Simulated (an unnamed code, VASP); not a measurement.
# GaAs in two plane-wave programs

One calculation is typed for both programs; each brings its own data sets and cutoff. How far apart do they land? The cell comes out of the VASP series on this material, whose earlier steps may have relaxed, scaled or displaced it; both programs get it as it stands.

Main program and level: unnamed code; plane waves, with VASP 6.6.1 beside it; relaxation of cell and atoms at PBE and zone-centre phonons at RPBE.

**1. The starting structure**

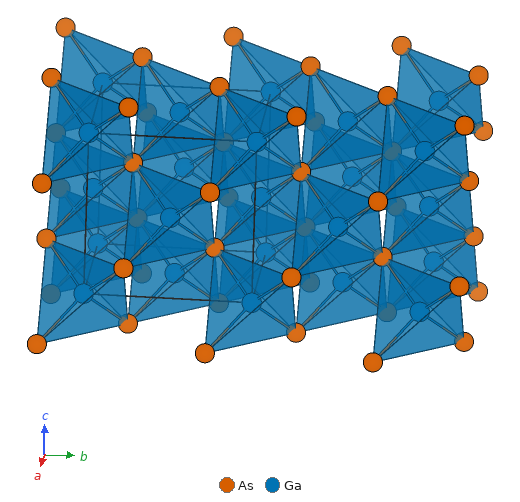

The cell as given, slightly off an axis (arsenic orange, gallium blue). 1×2×1 cells are drawn. This picture shows the conventional cell, with its axes. Some periodic images of atoms are drawn too.

Coordinates:

```
As Ga
1.0
     0.00000    2.87367    2.87367
     2.87367    0.00000    2.87367
     2.87367    2.87367    0.00000
As Ga
1 1
Direct
  0.75000 0.75000 0.75000
  0.00000 0.00000 0.00000
```

**2. VASP: relaxation of cell and atoms, PBE**

The relaxed volume is the usual yardstick between codes: its relative difference is about their pressure difference at one cell divided by the bulk modulus.

Lines of VASP's logs that name or quote its potential files are left out.

Contents of INCAR:

```
SYSTEM = GaAs
PREC = Accurate
ENCUT = 450
EDIFF = 1E-07
NELM = 100
ISMEAR = 0
SIGMA = 0.03
LREAL = .FALSE.
ALGO = Normal
GGA = PE
NBANDS = 15
LORBIT = 11
LWAVE = .FALSE.
LCHARG = .FALSE.
KPAR = 8
IBRION = 2
NSW = 50
ISIF = 3
EDIFFG = -0.002
```

Contents of POSCAR:

```
GaAs
1.0
    0.0000000000      2.8736742350      2.8736742350
    2.8736742350      0.0000000000      2.8736742350
    2.8736742350      2.8736742350      0.0000000000
As Ga
1 1
Direct
    0.7500000000      0.7500000000      0.7500000000
    0.0000000000      0.0000000000      0.0000000000
```

Contents of KPOINTS:

```
Automatic mesh
0
Gamma
10 10 10
0 0 0
```

PAW data sets: As and Ga_d (PBE family, release 64).

Run with:

```sh
$ mpirun -np 8 vasp_std
```

Numbers of over 12 decimals in the logs are rounded to 6 here.

Output:

```text
[banner, memory and clock lines left out]
running    8 mpi-ranks, on    1 nodes
 distrk:  each k-point on    1 cores,    8 groups
 distr:  one band on    1 cores,    1 groups

 POSCAR found type information on POSCAR AsGa
 POSCAR found :  2 types and       2 ions
|                                                                             |
|           W    W    AA    RRRRR   N    N  II  N    N   GGGG   !!!           |
|           W    W   A  A   R    R  NN   N  II  NN   N  G    G  !!!           |
|           W    W  A    A  R    R  N N  N  II  N N  N  G       !!!           |
|           W WW W  AAAAAA  RRRRR   N  N N  II  N  N N  G  GGG   !            |
|           WW  WW  A    A  R   R   N   NN  II  N   NN  G    G                |
|           W    W  A    A  R    R  N    N  II  N    N   GGGG   !!!           |
|                                                                             |
|     For optimal performance we recommend to set                             |
|       NCORE = 2 up to number-of-cores-per-socket                            |
|     NCORE specifies how many cores store one orbital (NPAR=cpu/NCORE).      |
|     This setting can greatly improve the performance of VASP for DFT.       |
|     The default, NCORE=1 might be grossly inefficient on modern             |
|     multi-core architectures or massively parallel machines. Do your        |
|     Unfortunately you need to use the default for GW and RPA                |
|     calculations (for HF NCORE is supported but not extensively tested      |
|     yet).                                                                   |
|                                                                             |

 LDA part: xc-table for (Slater+PW92), standard interpolation
 POSCAR, INCAR and KPOINTS ok, starting setup
 FFT: planning ... GRIDC
 FFT: planning ... GRID_SOFT
 FFT: planning ... GRID
 WAVECAR not read
 entering main loop
       N       E                     dE             d eps       ncg     rms          rms(c)
DAV:   1     0.770583622268E+02    0.77058E+02   -0.83457E+03  1426   0.149E+03
DAV:   2    -0.242919939502E+01   -0.79488E+02   -0.76314E+02  1585   0.290E+02
DAV:   3    -0.833082998598E+01   -0.59016E+01   -0.58804E+01  1704   0.656E+01
DAV:   4    -0.842303757157E+01   -0.92208E-01   -0.92195E-01  1671   0.925E+00
DAV:   5    -0.842449397185E+01   -0.14564E-02   -0.14564E-02  1803   0.102E+00    0.276E+00
DAV:   6    -0.828698267529E+01    0.13751E+00   -0.22192E-01  2135   0.791E+00    0.165E+00
DAV:   7    -0.827048073162E+01    0.16502E-01   -0.58933E-02  1822   0.176E+00    0.556E-01
DAV:   8    -0.827134746120E+01   -0.86673E-03   -0.97824E-03  1725   0.118E+00    0.908E-02
DAV:   9    -0.827173537061E+01   -0.38791E-03   -0.94865E-04  1718   0.403E-01    0.530E-02
DAV:  10    -0.827180238824E+01   -0.67018E-04   -0.68101E-05  1784   0.793E-02    0.288E-02
DAV:  11    -0.827185626873E+01   -0.53880E-04   -0.79963E-05  1536   0.689E-02    0.372E-03
DAV:  12    -0.827185662071E+01   -0.35198E-06   -0.13246E-06  1823   0.156E-02    0.151E-03
DAV:  13    -0.827185704134E+01   -0.42063E-06   -0.55411E-07  1683   0.555E-03    0.607E-04
DAV:  14    -0.827185703598E+01    0.53592E-08   -0.11678E-08  1349   0.130E-03
   1 F= -.82718570E+01 E0= -.82718570E+01  d E =-.827186E+01
[...]
2 F= -.82718591E+01 E0= -.82718591E+01  d E =-.209019E-05
[...]
3 F= -.82718597E+01 E0= -.82718596E+01  d E =-.262397E-05
 curvature:  -0.35 expect dE=-0.217E-05 dE for cont linesearch -0.217E-05
 ZBRENT: interpolating
 opt :   0.9020  next Energy=    -8.271859 (dE=-0.226E-05)
 bond charge predicted
       N       E                     dE             d eps       ncg     rms          rms(c)
DAV:   1    -0.827186328966E+01   -0.35608E-05   -0.45494E-05  1795   0.121E-01    0.110E-02
DAV:   2    -0.827186038254E+01    0.29071E-05   -0.48486E-06  1774   0.465E-02    0.507E-03
DAV:   3    -0.827185956522E+01    0.81732E-06   -0.81698E-07  1760   0.166E-02    0.110E-03
DAV:   4    -0.827185944945E+01    0.11576E-06   -0.63996E-08   803   0.351E-03    0.404E-04
DAV:   5    -0.827185941227E+01    0.37185E-07   -0.89856E-09   754   0.126E-03
   4 F= -.82718594E+01 E0= -.82718593E+01  d E =-.237629E-05
 curvature:  -0.03 expect dE=-0.246E-07 dE for cont linesearch -0.246E-07
 trial: gam= 0.00000 g(F)=  0.128E-44 g(S)=  0.884E-06 ort =-0.270E-05 (trialstep = 0.980E+00)
 search vector abs. value=  0.884E-06
 reached required accuracy - stopping structural energy minimisation
```

From OUTCAR (step 2):

```text
ion  position               nearest neighbor table
   1  0.750  0.750  0.750-   2 2.49   2 2.49   2 2.49   2 2.49
   2  0.000  0.000  0.000-   1 2.49   1 2.49   1 2.49   1 2.49

  LATTYP: Found a face centered cubic cell.
 ALAT       =     5.7473484700

 Subroutine GETGRP returns: Found 24 space group operations
 (whereof 24 operations were pure point group operations)

The static configuration has the point symmetry T_d .

 Found     47 irreducible k-points:

   k-points           NKPTS =     47   k-points in BZ     NKDIM =     47   number of bands    NBANDS=     15

   dimension x,y,z NGX =    28 NGY =   28 NGZ =   28
   dimension x,y,z NGXF=    56 NGYF=   56 NGZF=   56

   ENCUT  =  450.0 eV  33.07 Ry    5.75 a.u.   7.03  7.03  7.03*2*pi/ulx,y,z

   NELECT =      18.0000    total number of electrons

 k-points in reciprocal lattice and weights: Automatic mesh
   0.00000000  0.00000000  0.00000000       0.001
   0.10000000  0.00000000  0.00000000       0.008
   0.20000000  0.00000000  0.00000000       0.008
   0.30000000  0.00000000  0.00000000       0.008
   0.40000000  0.00000000  0.00000000       0.008
   0.50000000  0.00000000  0.00000000       0.004
   0.10000000  0.10000000  0.00000000       0.006
   0.20000000  0.10000000  0.00000000       0.024
   0.30000000  0.10000000  0.00000000       0.024
[...]
-0.30000000  0.40000000  0.20000000       0.024
  -0.30000000  0.50000000  0.20000000       0.012

 average (electrostatic) potential at core
       1 -50.7486       2 -66.7880

 E-fermi :   3.5524

 k-point     1 :       0.0000    0.0000    0.0000
  band No.  band energies     occupation
    ...
      5     -11.1843      2.00000
      6      -8.9048      2.00000
      7       3.4755      1.99971
      8       3.4755      1.99971
      9       3.4755      1.99971
     10       3.6231      0.00086
     11       7.1861      0.00000
     12       7.1861      0.00000
     13       7.1861      0.00000
     14      10.9088      0.00000
    ...

 k-point     2 :       0.1000    0.0000    0.0000
  band No.  band energies     occupation
    ...
      5     -11.1844      2.00000
      6      -8.7958      2.00000
      7       1.9062      2.00000
      8       3.3289      2.00000
      9       3.3289      2.00000
     10       4.7017      0.00000
     11       7.3953      0.00000
     12       7.4066      0.00000
     13       7.4066      0.00000
     14      11.5316      0.00000
    ...

 k-point     3 :       0.2000    0.0000    0.0000
  band No.  band energies     occupation
    ...
      5     -11.1843      2.00000
      6      -8.4828      2.00000
      7       0.2193      2.00000
      8       3.0096      2.00000
      9       3.0096      2.00000
     10       4.8727      0.00000
     11       7.8447      0.00000
     12       7.8447      0.00000
     13       8.4428      0.00000
     14      12.3694      0.00000
    ...

  Total       -0.0034946     -0.0034946     -0.0034946     -0.0000000      0.0000000      0.0000000
  in kB       -0.1178869     -0.1178869     -0.1178869     -0.0000000      0.0000000      0.0000000
  external PRESSURE =      -0.1178869 kB  Pullay stress =       0.0000000 kB

  energy-cutoff  :      450.00
  volume of cell :       47.49
      direct lattice vectors                 reciprocal lattice vectors
    -0.000000000  2.874342721  2.874342721    -0.173952812  0.173952812  0.173952812
     2.874342721  0.000000000  2.874342721     0.173952812 -0.173952812  0.173952812
     2.874342721  2.874342721  0.000000000     0.173952812  0.173952812 -0.173952812

 POSITION                                       TOTAL-FORCE (eV/Angst)
 -----------------------------------------------------------------------------------
      4.31151      4.31151      4.31151         0.000000      0.000000      0.000000
      2.87434      0.00000      2.87434        -0.000000     -0.000000     -0.000000
 -----------------------------------------------------------------------------------
    total drift:                               -0.000003     -0.000003     -0.000003

  FREE ENERGIE OF THE ION-ELECTRON SYSTEM (eV)
  ---------------------------------------------------
  free  energy   TOTEN  =        -8.2718594123 eV

  energy  without entropy=       -8.2718592761  energy(sigma->0) =       -8.27185934

 reached required accuracy - stopping structural energy minimisation

 total charge
# of ion       s       p       d       tot
------------------------------------------
    1        1.214   1.562   0.028   2.804
    2        0.883   0.753   9.986  11.622
--------------------------------------------------
tot          2.098   2.316  10.013  14.426

[... 3 further parts left out ...]
```

CONTCAR:

```
GaAs
   1.00000000000000
    -0.0000000000000000    2.8743427208455592    2.8743427208455592
     2.8743427208455592    0.0000000000000000    2.8743427208455592
     2.8743427208455592    2.8743427208455592    0.0000000000000000
  As              Ga
     1     1
Direct
     0.7500000000000000    0.7500000000000000    0.7500000000000000
     0.0000000000000000    1.0000000000000000    0.0000000000000000
```

**3. The unnamed code: relaxation of cell and atoms, PBE**

The unnamed code runs on its default PAW (the set named soft_2) files.

The same cell, functional, mesh and smearing now go to the unnamed code, which takes its cutoff from its data sets.

Contents of input.yaml:

```yaml
crystal:
  lattice:
    - [0.0, 2.873674235, 2.873674235]
    - [2.873674235, 0.0, 2.873674235]
    - [2.873674235, 2.873674235, 0.0]
  atoms:
    - { symbol: As, position: [0.75, 0.75, 0.75] }
    - { symbol: Ga, position: [0.0, 0.0, 0.0] }
hamiltonian:
  xc: pbe
  pseudopotentials: { kind: paw }
kpoints:
  mp_grid: { grid: [10, 10, 10] }
scf:
  occupations: { method: gaussian, width: 0.03 }
relax:
  f_tol: 0.01
  max_steps: 60
  cell: { stress_tol: 0.05 }
output:
  forces: true
  stress: true
  write_density: true
  write_potential: true
  elf: true
  volumetric_format: npy
```

Run with:

```sh
$ dft run input.yaml --threads 4 --pin off --max-ram 9216MiB --backend cpu --events-out ev --progress --plain --runs-dir out
```

Output:

```text
Engine: dft, aarch64-unknown-linux-gnu
Pseudopotentials: kind: paw
Pseudopotential: As, paw, valence charge 15, recommended cutoff 420 eV (normal), As.paw
Pseudopotential: Ga, paw, valence charge 13, recommended cutoff 420 eV (normal), Ga.paw
Functional definition: PBE
  parameter kappa = 0.804
  parameter beta = 0.066725
  exchange = pbe_x(kappa = kappa, mu = beta*pi^2/3)
  correlation = pbe_c(beta = beta)
Crystal: 2 atoms, lattice volume = 47.462 Å³
Basis set: ecut = 420 eV, 941 PW (Γ), exchange–correlation on 60×60×60 points (8 copies of the dense FFT grid, shifted against one another)
Bands: 18, of which v1, the nominal top of the filled ones, is band 14 counted from 1 (13 counted from 0)
Symmetry: 24 space group operations
Space group: F-43m (ITA 216), of the structure as read, at distance tolerance 3.6e-5 Å
k-points: 47 of 1000 (time reversal used)
Non-local potential: As, projectors of the file, l = 0: 2, l = 1: 2, l = 2: 3, l = 3: 1
Non-local potential: Ga, projectors of the file, l = 0: 2, l = 1: 2, l = 2: 3, l = 3: 1
PAW form: soft (Blöchl's): semilocal exchange-correlation on the pseudo side does not see the compensation charge
PAW one-centre angular grid: As, 590 points (default); XC on 64 Gauss nodes
PAW one-centre angular grid: Ga, 590 points (default); XC on 64 Gauss nodes
Initial density: superposition of atomic densities (neutral atoms: chi_scale 0, normalization atom), corrected by the library's trained network
Initial wavefunctions: pseudopotential atomic-orbital guess
Functional: x = pbe(κ = 0.804, μ = 0.219515), c = pbe(β = 0.066725)
SCF iter   1: F=—  HF=-8639.860675 eV  |F-HF|=—  |Δ(HF+E_count)|=         —  Δρ=1.89e-3  dr2=3.01e-3  ethr=1.77e-3  ⟨swp⟩=6.0  Hψ=4030  notcnv=0
preconditioner: auto → none  [insulator: Δε(μ)=0.143 eV  Ē_g=15.257 eV  σ=0.030 eV  W_gap=1.00  n_scr=14 (ndim 8)  ℏωp=22.9 eV  f_vac=0.104  D(μ)=0.00/eV (n_scr^D=0)  ε∞_Penn≈3.2]
SCF iter   2: F=—  HF=-8639.859628 eV  |F-HF|=—  |Δ(HF+E_count)|=   1.05e-3  Δρ=8.60e-4  dr2=3.58e-4  ethr=1.08e-5  ⟨swp⟩=2.0  Hψ=1833  notcnv=0
SCF iter   3: F=—  HF=-8639.859564 eV  |F-HF|=—  |Δ(HF+E_count)|=   6.39e-5  Δρ=2.92e-4  dr2=5.02e-5  ethr=1.28e-6  ⟨swp⟩=2.0  Hψ=1269  notcnv=0
SCF iter   4: F=—  HF=-8639.859582 eV  |F-HF|=—  |Δ(HF+E_count)|=   1.79e-5  Δρ=1.17e-4  dr2=7.53e-6  ethr=1.79e-7  ⟨swp⟩=2.0  Hψ=1269  notcnv=0
SCF iter   5: F=—  HF=-8639.859590 eV  |F-HF|=—  |Δ(HF+E_count)|=   8.03e-6  Δρ=2.15e-5  dr2=2.04e-7  ethr=2.69e-8  ⟨swp⟩=3.0  Hψ=1274  notcnv=0
SCF iter   6: F=-8639.859591 eV  HF=-8639.859591 eV  |F-HF|=3.13e-9  |Δ(HF+E_count)|=   4.58e-7  Δρ=2.99e-6  dr2=3.93e-9  ethr=3.57e-10  ⟨swp⟩=7.9  Hψ=5156  notcnv=0
SCF 1 converged in 6 iterations: F = -8639.859591 eV  dr2 = 3.93e-9
  greatest PAW one-centre occupation: 0.999 electrons in one spin orbital (limit 2), on the As atom at site 0 (counted from 0), in its partial waves of l = 2
relax step   1: F+E_penalty+E_count = -8639.85959063 eV  Δ(F+E_penalty+E_count) = +0.000e0 eV  max|allowed force component| = 1.110e-16 eV/Å  Δτ_max = 0.0000 Å  P = -0.070 GPa  Ω = 47.462 Å³  (6 SCF iters, dr2 threshold 1.00e-7 eV, accepted)
[...]
relax step   2: F+E_penalty+E_count = -8639.85961170 eV  Δ(F+E_penalty+E_count) = -2.107e-5 eV  max|allowed force component| = 4.077e-17 eV/Å  Δτ_max = 0.0000 Å  P = -0.011 GPa  Ω = 47.415 Å³  energy of the carried Pulay correction = +9.342e-6 eV  (3 SCF iters, dr2 threshold 1.24e-8 eV, accepted)
[...]
relax step   3: F+E_penalty+E_count = -8639.85960513 eV  Δ(F+E_penalty+E_count) = +6.567e-6 eV  max|allowed force component| = 3.209e-17 eV/Å  Δτ_max = 0.0000 Å  P = -0.011 GPa  Ω = 47.415 Å³  stress off target by 1.13e-2 GPa  SCF on the basis re-selected at this cell (its energy is not comparable with the rows above)  (5 SCF iters)
basis re-selected at this cell: Δ(F+E_penalty+E_count) = +6.567e-6 eV, ΔP = -0.000 GPa vs the last step (what re-selecting the basis moved, of the pressure what is left beyond the Pulay correction that the steps carried, after the strain that the cell walked since its last selection, with what the two solves' SCF thresholds leave and, on support functions, any second-order correction that the steps lacked; it is no m [...]
SCF converged after 5 iterations
Free energy (F): -8639.859605 eV
Harris-Foulkes:  -8639.859605 eV  (|F-HF|=0.00e0)
Internal energy: -8639.859605 eV  (E = F + TS)
E sigma→0 (E₀):  -8639.859605 eV
Entropy (-TS):   -0.000000 eV (-0.000 meV/atom)
Fermi energy:    7.624453 eV
--- Per-component energies (eV) ---
  E_band       = -327.445376
  E_kinetic    = 218.182473
  E_local      = -3985.448535  (includes V_loc(G=0)·N_el)
  E_nonlocal   = -245.767606
  E_hartree    = 2001.041142
  E_xc         = -147.830199
  E_vxc        = -136.625113  (∫ρ·V_xc dr)
  E_paw        = -3824.422038  (= ΣΔE_a)
  E_vpaw       = -179.868779  (= ΣTr[D̂ρ^β])
  E_aug_tail   = -0.000108  (compensation charges beyond the density's cutoff)
  E_ewald      = -2655.614733
  E_smearing   = -0.000000  (= −TS)
  E_closure    = 0.000000  (closes the sum)
  Σ components = -8639.859605   (vs F -8639.859605, Δ=0.00e0)
--- Forces (eV/Å), atoms counted from 1 ---
  atom   1  As     0.00000000    -0.00000000    -0.00000000
  atom   2  Ga    -0.00000000     0.00000000     0.00000000
  max |Σ_I F_I| component: 6.07e-17 eV/Å
--- Stress (GPa, compression-positive) ---
       -0.011263       0.000000       0.000000
        0.000000      -0.011263       0.000000
        0.000000       0.000000      -0.011263
  P = ⅓ Tr σ = -0.0113 GPa (-0.113 kbar)
--- Band table (eV; the first three rows and the last of 47) ---
  k-point 0: bands = [... 10 lower, -4.8498, 7.5415, 7.5415, 7.5415, 7.7016, 11.2670, 11.2670, 11.2670]
  k-point 1: bands = [... 10 lower, -4.7405, 5.9762, 7.3951, 7.3951, 8.7775, 11.4740, 11.4877, 11.4877]
  k-point 2: bands = [... 10 lower, -4.4267, 4.2879, 7.0759, 7.0759, 8.9505, 11.9264, 11.9264, 12.5198]
  k-point 46: bands = [... 10 lower, -2.5143, 1.1000, 4.2994, 4.4726, 11.4386, 11.4437, 13.6926, 14.1312]
--- Relaxed structure (2 steps of the walk, 2 accepted, 1 SCFs on fresh bases) ---
  F+E_penalty+E_count = -8639.85960513 eV   max|allowed force component| = 3.209e-17 eV/Å   (the final SCF, on the basis selected at the relaxed cell)
  cell:  # Å, volume = 47.4155 Å³
    - [0, 2.872743, 2.872743]
    - [2.872743, 0, 2.872743]
    - [2.872743, 2.872743, 0]
  atoms:
    - { symbol: As, position: [0.750000, 0.750000, 0.750000] }
    - { symbol: Ga, position: [0, 0, 0] }
```

Wall time 3.2 s (4 threads of Arm Neoverse V1, shared host); peak memory 0.4 GiB.

**4. Differences**

Known differences besides the PAW data sets themselves: both relaxations stop at a tolerance, which leaves soft axes loose, and VASP keeps its plane-wave basis; the data sets hold 28 valence electrons in the unnamed code (default PAW (the set named soft_2) files) and 18 in VASP; the cutoff is 420 eV in the unnamed code and 450 eV in VASP; VASP leaves aspherical gradient terms in its spheres out (LASPH is not set), the unnamed code keeps them; the unnamed code adds a Pulay correction to the stress that steers its cell, VASP none. Total energies have different zeros and are not compared.

Both answers:

```csv
quantity,unnamed code,VASP,difference
volume (Å³),47.42,47.49,-0.17 %
"edge a after relaxation, in the typed setting (Å)",4.063,4.065,-0.05 %
```

The walks stopped with -0.01 GPa left in the unnamed code and -0.01 GPa in VASP; each walk ends within a tolerance, so the volume difference is uncertain by about these residues over the bulk modulus, most in soft cells.

(Part 1 of 2 ends here.)

[Lines on the potential files, build, host, timing and source positions are cut from VASP's logs without a mark.]

[Logs are printed without paths, hosts, clocks, repeated set-up lines and the standing remarks that a program may print on its own settings, such as how far it seeks lower states.]

[Hosts, paths, dates, database ids (printed as entryN), source tags and the programs' standing remarks are cut or masked in the printed files.]
